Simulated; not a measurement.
# Angle-resolved view of trilayer ScHCl, part 2 of 2

Aim: the bands that angle-resolved photoemission would see on trilayer ScHCl, and the vacuum level.

DFT, LDA, plane-wave PAW, default files, scalar-relativistic (the session's first sound run).

So far: The structure; Bands by layer.

## 2. Bands by layer (continued)

Shapes are the site's partial DOS without matrix elements, which overweights lines from ligand s bands. Emission peaks, by row:

```tsv
line	energy (eV)	height (%)
Cl K-beta	-5.25	100
Cl K-beta, E along x	-5.1	103.7
Cl K-beta, E along y	-5.1	103.7
Cl K-beta, E along z	-5.65	106.4
Cl L2,3	-17.2	100
Sc L-alpha	-5.2	65.7
Sc L-alpha	-1.45	100
Sc L-alpha	-0.2	35
```

The spectra weight each projected shell by its atomic cross section (Dirac–Hartree–Slater) and angular factor, for linear light with the analyser at 0° from the polarisation. Broadening, on top of any smearing of the DOS itself: a Gaussian of 0.1 eV and a Lorentzian of 0.2 eV plus 0.08 times the binding energy (full widths), Fermi edge at 300 K. Each atom is damped by exp[−depth/(λ cos θ)], θ = 30° from the normal, λ from the universal curve. Curves are cut 10 eV under the photon energy, above any shell that the free atom's threshold puts out of reach, or at the lower edge of the window: 11.2 eV at 21.2 eV, 30 eV at 60 eV, 30 eV at 1486.7 eV, 30 eV at 8047.8 eV and 30 eV at 9251.7 eV. A star in tables and legends marks shells that hold the states left over by the projection (0.5 % of the filled ones), a stand-in for orbitals that the files don't project on. Dipole terms alone, which is rough above 3 keV; no background, satellites or final-state effects.

How the area divides among the shells (%):

```tsv
shell	21.2 eV	60 eV	1486.7 eV	8047.8 eV	9251.7 eV
Cl 3s	0.0	17.7	24.7	61.5	64.6
Cl 3p	74.9	27.8	16.0	5.8	5.2
Sc 4s	0.1	0.6	1.0	3.0	3.2
Sc 3p	0.0	4.6	57.4	29.6	26.9
Sc 3d	13.7	45.7	0.7	0.1	0.1
H 1s	11.3	3.5	0.0	0.0	0.0
```

Cross sections used, in Mb an electron:

```tsv
shell	21.2 eV	60 eV	1486.7 eV	8047.8 eV	9251.7 eV
Cl 3s	-	0.20	0.0012	2.0e-5	1.4e-5
Cl 3p	2.7	0.18	3.8e-4	1.4e-6	8.2e-7
Sc 4s	0.085	0.041	2.0e-4	4.0e-6	2.8e-6
Sc 3p	-	0.15	0.0015	7.2e-6	4.4e-6
Sc 3d	3.1	1.0	5.7e-5	4.6e-8	2.4e-8
H 1s	1.9	0.092	3.0e-6	9.6e-9	6.0e-9
```

Regions along c: top from 27.9 to 34.7 Å, middle from 16.8 to 22.4 Å.

States with weight above 0.08 nearest the zero at K of the zone, within the window kept, -8.0 to 1.4 eV (levels that the program groups as degenerate share a row):

```tsv
E (eV)	weight, total	weight, top	weight, middle
-5.36	2.00	0.69	0.15
-5.27	1.00	0.07	0.11
-5.26	1.00	0.07	0.13
-5.25	2.00	0.09	1.22
-1.53	2.00	0.50	0.00
-1.53	1.00	0.00	0.98
1.35	2.00	0.84	0.08
1.36	1.00	0.06	0.05
1.37	1.00	0.06	0.02
1.37	2.00	0.05	1.62
```

States with weight above 0.08 nearest the zero at Γ of the zone, within the window kept, -8.0 to 1.4 eV (levels that the program groups as degenerate share a row):

```tsv
E (eV)	weight, total	weight, top	weight, middle
-3.40	1.00	0.05	0.39
0.55	2.00	0.25	0.96
0.55	2.00	0.49	0.00
0.55	2.00	0.25	0.95
0.56	1.00	0.17	0.31
0.59	1.00	0.24	0.00
0.67	1.00	0.08	0.59
1.01	2.00	0.26	0.82
1.04	2.00	0.50	0.00
1.08	2.00	0.24	0.95
```

The largest force component on a free atom is 0.104 eV/Å, so the geometry isn't quite at rest for these settings. At the Fermi level the DOS is 3.29 states/eV a cell, and on the broadened curves Sc 3d holds 92 % of the total there.

## 3. With PBEsol

This step: DFT, PBEsol, plane-wave PAW, default files, scalar-relativistic.

The run is repeated with PBEsol on the same cell, to see how much the levels hang on the functional.

Input file input.yaml:

```yaml
crystal:
  lattice:
    - [3.3663806854, 0.0, 0.0]
    - [-1.6831903427, 2.9153711923, 0.0]
    - [0.0, 0.0, 39.207127976]
  atoms:
    - { symbol: Cl, position: [0.6666666667, 0.3333333333, 0.7824363384] }
    - { symbol: Sc, position: [0.0, 0.0, 0.7421195431] }
    - { symbol: H, position: [0.3333333333, 0.6666666667, 0.7289466333] }
    - { symbol: H, position: [0.0, 0.0, 0.692130919] }
    - { symbol: Sc, position: [0.3333333333, 0.6666666667, 0.6789217164] }
    - { symbol: Cl, position: [0.6666666667, 0.3333333333, 0.6388985494] }
    - { symbol: Cl, position: [0.0, 0.0, 0.5715523123] }
    - { symbol: Sc, position: [0.3333333333, 0.6666666667, 0.5315461147] }
    - { symbol: H, position: [0.6666666667, 0.3333333333, 0.5184358876] }
    - { symbol: H, position: [0.3333333333, 0.6666666667, 0.4815641124] }
    - { symbol: Sc, position: [0.6666666667, 0.3333333333, 0.4684538853] }
    - { symbol: Cl, position: [0.0, 0.0, 0.4284476877] }
    - { symbol: Cl, position: [0.3333333333, 0.6666666667, 0.3611014506] }
    - { symbol: Sc, position: [0.6666666667, 0.3333333333, 0.3210782836] }
    - { symbol: H, position: [0.0, 0.0, 0.307869081] }
    - { symbol: H, position: [0.6666666667, 0.3333333333, 0.2710533667] }
    - { symbol: Sc, position: [0.0, 0.0, 0.2578804569] }
    - { symbol: Cl, position: [0.3333333333, 0.6666666667, 0.2175636616] }
kpoints:
  mp_grid: { grid: [12, 12, 1] }
scf:
  occupations: { method: fermi_dirac, width: 0.05 }
  n_extra_bands: 14
hamiltonian:
  xc: pbesol
  pseudopotentials: { kind: paw }
output:
  forces: true
  write_potential: true
  volumetric_format: []
  eigenstates:
    kpoints:
      - [0.33333333, 0.33333333, 0.0]
      - [0.3125, 0.3125, 0.0]
      - [0.29166667, 0.29166667, 0.0]
      - [0.27083333, 0.27083333, 0.0]
      - [0.25, 0.25, 0.0]
      - [0.22916667, 0.22916667, 0.0]
      # [... 30 more points ...]
      - [0.375, 0.25, 0.0]
      - [0.35416667, 0.29166667, 0.0]
    e_range: [-8.0, 4.0]
    unfold:
      supercell_matrix: [[1, 0, 0], [0, 1, 0], [0, 0, 1]]
      layers:
        axis: 3
        edges: [0.115541, 0.289461, 0.428101, 0.571899, 0.710538, 0.884458]
```

The run is started by

```sh
> dft run input.yaml --threads 8 --pin off --max-ram 20480MiB --backend cpu --events-out ev --progress --plain --runs-dir out
```

Numbers of over 12 decimals in the logs are rounded to 6 here.

Log:

```text
[...]
Crystal: 18 atoms, lattice volume = 384.789 Å³
Basis set: ecut = 420 eV, 7631 PW (Γ), exchange–correlation on 48×48×540 points (8 copies of the dense FFT grid, shifted against one another)
Bands: 71, of which v1, the nominal top of the filled ones, is band 57 counted from 1 (56 counted from 0)
Symmetry: 12 space group operations
[...]
k-points: 19 of 144
[...]
SCF iter   1: F=—  HF=-19152.341867 eV  |F-HF|=—  |Δ(HF+E_count)|=         —  Δρ=5.61e-3  dr2=4.27e-1  ethr=1.77e-3  ⟨swp⟩=6.7  Hψ=5440  notcnv=0  defer=6
[...]
SCF iter   7: F=-19152.290339 eV  HF=-19152.290339 eV  |F-HF|=1.47e-7  |Δ(HF+E_count)|=   8.14e-7  Δρ=5.34e-6  dr2=9.53e-8  ethr=8.77e-11  ⟨swp⟩=19.6  Hψ=11837  notcnv=0
SCF 1 converged in 7 iterations: F = -19152.290339 eV  dr2 = 9.53e-8
[...]
NSCF: frozen V_eff on 38 k-points
WARN: The input density's exchange-correlation potential varies sharply where the density is thin. Do not read a vacuum level from v_tot or v_xc, or from such a field of the output density. On a cell that repeats whose density bears no net charge and no dipole along the vacuum's axis use v_es (v_loc + v_h of the components); under efield.dipole_correction with no amplitude use v_es + v_field, which holds any external [...]
SCF converged after 7 iterations
Free energy (F): -19152.290339 eV
[...]
Internal energy: -19152.264782 eV  (E = F + TS)
E sigma→0 (E₀):  -19152.277561 eV
Entropy (-TS):   -0.025557 eV (-1.420 meV/atom)
Fermi energy:    5.061277 eV
[...]
--- Forces (eV/Å), atoms counted from 1 ---
  atom   1  Cl     0.00000000     0.00000000     0.38098103
  atom   2  Sc     0.00000000    -0.00000000    -0.00308902
  atom   3  H      0.00000000     0.00000000     0.03082048
  atom   4  H     -0.00000000    -0.00000000    -0.03163615
  atom   5  Sc     0.00000000     0.00000000     0.12065042
  atom   6  Cl    -0.00000000    -0.00000000    -0.16332579
  atom   7  Cl     0.00000000     0.00000000     0.17220025
  atom   8  Sc    -0.00000000    -0.00000000    -0.09606202
  atom   9  H      0.00000000     0.00000000     0.02439649
  atom  10  H     -0.00000000    -0.00000000    -0.02439649
  atom  11  Sc     0.00000000     0.00000000     0.09606202
  atom  12  Cl    -0.00000000    -0.00000000    -0.17220025
  atom  13  Cl     0.00000000     0.00000000     0.16332579
  atom  14  Sc    -0.00000000    -0.00000000    -0.12065042
  atom  15  H      0.00000000     0.00000000     0.03163615
  atom  16  H     -0.00000000    -0.00000000    -0.03082048
  atom  17  Sc    -0.00000000     0.00000000     0.00308902
  atom  18  Cl    -0.00000000    -0.00000000    -0.38098103
  max |Σ_I F_I| component: 1.11e-16 eV/Å
--- Band table (eV; the first three rows and the last of 19) ---
  k-point 0: bands = [... 53 lower, 1.5753, 5.6116, 5.6116, 5.6144, 5.6144, 5.6177, 5.6177, 5.6283, ... 10 higher]
  k-point 1: bands = [... 53 lower, 1.4610, 5.3106, 5.3184, 5.3276, 5.5959, 5.6099, 5.6239, 5.6774, ... 10 higher]
  k-point 2: bands = [... 53 lower, 1.1179, 4.7502, 4.7602, 4.7727, 5.6554, 5.6681, 5.6804, 5.6828, ... 10 higher]
  k-point 18: bands = [... 53 lower, -0.2725, 3.4731, 3.4731, 3.4761, 6.4104, 6.4104, 6.4142, 6.4263, ... 10 higher]
```

The job ended after 13 s (8 threads of Arm Neoverse V2, shared host; peak memory 1.7 GiB; 98 s of CPU time).

This step gave:

```yaml
free_energy: -19152.2903 eV
energy_at_zero_smearing: -19152.2776 eV
smearing_term_ts: 0.02556 eV
fermi_energy: 5.061 eV
work_function_upper_face: 3.756 eV
work_function_lower_face: 3.756 eV
```

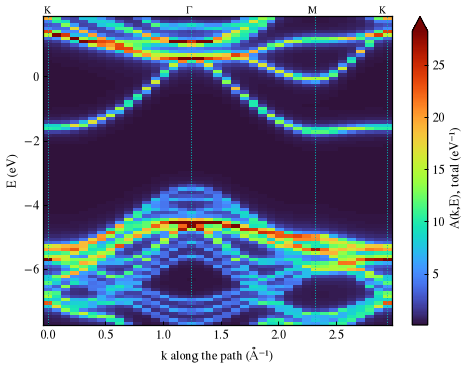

A(k,E), total over k along the path and E. Zero: Fermi level.

Peaks of A(k,E) at the labelled points: for each region the eleven nearest the zero at most, each over 6 % of that point's highest, and the highest may be left out; weight and spread sum the levels within three half widths or 0.3 eV, so near peaks share levels. Peaks of the spectral function, the first 40 of 87 rows:

```tsv
point	weight on	E (eV)	A (1/eV)	weight near the peak	rms spread of levels (eV)
K	total	-6.9	16.73	8	0.132
K	total	-6.8	15.96	8	0.132
K	total	-6.48	14.11	4	0.094
K	total	-6.28	14.12	4	0.094
K	total	-5.7	32.39	8	0.107
K	total	-5.44	19.76	12	0.16
K	total	-5.34	27.65	6	0.049
K	total	-1.58	18.74	3	0.001
K	total	1.36	37.46	6	0.008
K	total	1.82	19.56	3	0.008
K	top	-6.9	4.161	1.02	0.06
K	top	-6.8	3.564	1.02	0.06
K	top	-6.48	5.599	0.96	0.055
K	top	-6.3	1.077	0.96	0.055
K	top	-5.66	6.628	1.804	0.11
K	top	-5.44	5.05	2.02	0.127
K	top	-1.58	3.101	0.499	0
K	top	1.36	6.216	1.008	0.005
K	top	1.82	3.324	0.499	0.002
K	middle	-7.1	7.956	1.418	0.067
K	middle	-6.9	2.105	1.792	0.129
K	middle	-6.8	2.785	1.792	0.129
K	middle	-6.28	4.292	0.668	0.026
K	middle	-5.7	7.658	1.42	0.077
K	middle	-5.34	9.403	1.594	0.031
K	middle	-1.58	6.183	0.98	0
K	middle	1.36	11.06	1.767	0.005
K	middle	1.84	6.206	0.97	0.004
Γ	total	-7	6.572	1	0
Γ	total	-5.6	6.623	1	0
Γ	total	-5.18	6.981	1	0
Γ	total	-4.7	33.39	13	0.084
Γ	total	-4.54	47.11	14	0.117
Γ	total	-4.28	8.531	9	0.086
Γ	total	-3.8	6.891	1	0
Γ	total	-3.48	6.652	1	0
Γ	total	0.56	48.6	9	0.04
Γ	total	1.04	31.21	6	0.027
Γ	total	1.58	13.04	2	0
Γ	top	-7.68	1.111	0.172	0
```

The planar mean, electrostatic potential oscillates, so the rows of the table below give means over windows of 2.03 Å about each position, cut where the curve ends. Its maxima inside the range that stand out by 2 % of the span (Å: eV): 9.3: -5.62, 11.3: -0.402, 13.4: -5.84, 15.5: 2.68, 17.6: -5.80, 19.6: -0.402, 21.6: -5.80, 23.7: 2.68, 25.8: -5.84, 27.9: -0.402, 29.9: -5.62. Its minima: 8.6: -9.47, 10.2: -13.7, 12.6: -13.6, 14.1: -9.57, 16.8: -9.56, 18.4: -13.6, 20.8: -13.6, 22.4: -9.56, 25.1: -9.57, 26.6: -13.6, 29.0: -13.7, 30.6: -9.47.

From the Fermi level. The planar mean, electrostatic potential by z; means over each step:

```tsv
z (Å)	planar mean, electrostatic potential (eV)
1.01	3.76
3.04	3.76
5.08	3.75
7.11	2.13
9.14	-8.68
11.17	-5.97
13.20	-9.67
15.23	-0.980
17.26	-8.14
19.29	-6.22
21.32	-9.70
23.35	-1.45
25.38	-7.46
27.41	-6.54
29.44	-9.51
31.47	-1.66
33.50	3.74
35.53	3.76
37.56	3.76
```

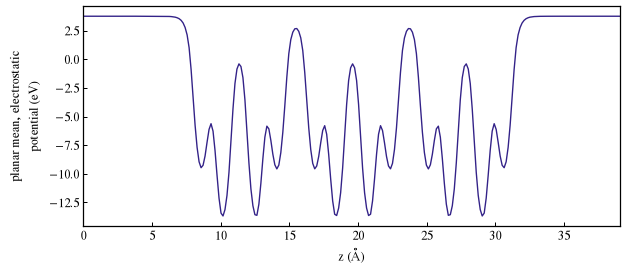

Planar mean, electrostatic potential against z.

Levels are drawn here with a half width of 0.05 eV, so heights of A(k,E) don't compare between steps with other widths.

The two runs compared:

```tsv
quantity	this run	base run	difference
work function, upper face (eV)	3.7561	4.0218	-0.266
work function, lower face (eV)	3.7561	4.0218	-0.266
```

The two runs differ clearly in the work function, upper face: 3.76 eV against 4.02 eV.

## 4. Outcome

| Quantity | Value |
| --- | --- |
| work function | 4.02 eV |
| Sc 3d centre of the filled part above −10 eV, from the plotted curve, middle | -3.70 eV |

**Reading.** The Fermi level of trilayer ScHCl lies 4.02 eV below the vacuum. At 21.2 eV the valence spectrum has its highest listed peak within 10.8 eV at 5.2 eV (Cl 3p). At 1486.7 eV the valence spectrum has its highest listed peaks within 13 eV at 5.2 eV (Cl 3p) and 7.0 eV (Cl 3p), and the deeper Sc 3p line at 28.5 eV is higher still (without the spin–orbit splitting that a measurement shows). The shell named is the one with most of the intensity, cross sections included, not always the one with most states there. In the main run, from 1486.7 eV towards hard X-rays the Cl 3s share grows by 40 points, as its cross section falls more slowly with photon energy than those of the shells it gains on. With PBEsol, the work function moves from 4.02 to 3.76 eV. The structure comes from a computed Materials Project entry, not from a measurement. The in-plane lattice is the parent's, not this functional's own.

[Logs are printed without paths, hosts, clocks, repeated set-up lines and the standing remarks that a program may print on its own settings, such as how far it seeks lower states.]

[Hosts, paths, dates, database ids (printed as entryN), source tags and the programs' standing remarks are cut or masked in the printed files.]

[Maps of the electrostatic potential energy from the program leave out the sawtooth potential of an applied field or a dipole correction, so their vacuum need not be flat; work functions include it.]
